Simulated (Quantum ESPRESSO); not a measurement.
# Bands of CdS along high-symmetry lines

Hawleyite (CdS) (space group F4̄3m, No. 216), a = 5.916 Å. These bands were taken from a PBE calculation by Quantum ESPRESSO (a plane-wave cutoff of 1279 eV). Dots are the computed points. Zero is the top of the valence band.

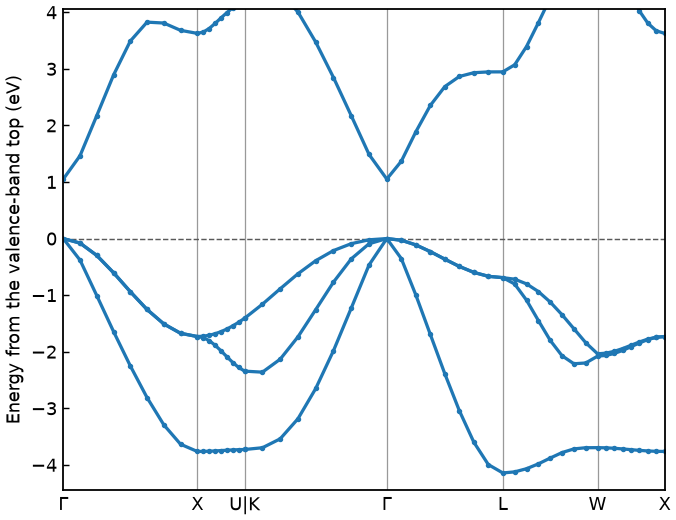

## Exercises

1. Where on the path is the highest filled state?
2. Where is the bottom of the conduction band?
3. Is the gap on this path direct, and how large is it?

## Answers

1. At Γ.
2. At Γ.
3. Direct, 1.05 eV.

Gaps from PBE tend to fall short of measured ones, often by a third or more. Spin–orbit coupling isn't included.

Measured cost of this study's runs, whether or not they are used above (Quantum ESPRESSO's pw.x, PBE, CdS, 2 atoms, cutoff 94 Ry), all on 4 MPI ranks of AMD EPYC 7571, shared host:

| run | k-mesh | wall time |
| --- | --- | --- |
| SCF | 6×6×6 | 22 s |
| bands at fixed density | – | 18 s |

Each time is that of one step. Some steps read the files of earlier runs, which need not all be listed here.

[This study's Quantum ESPRESSO runs used version 7.5.]
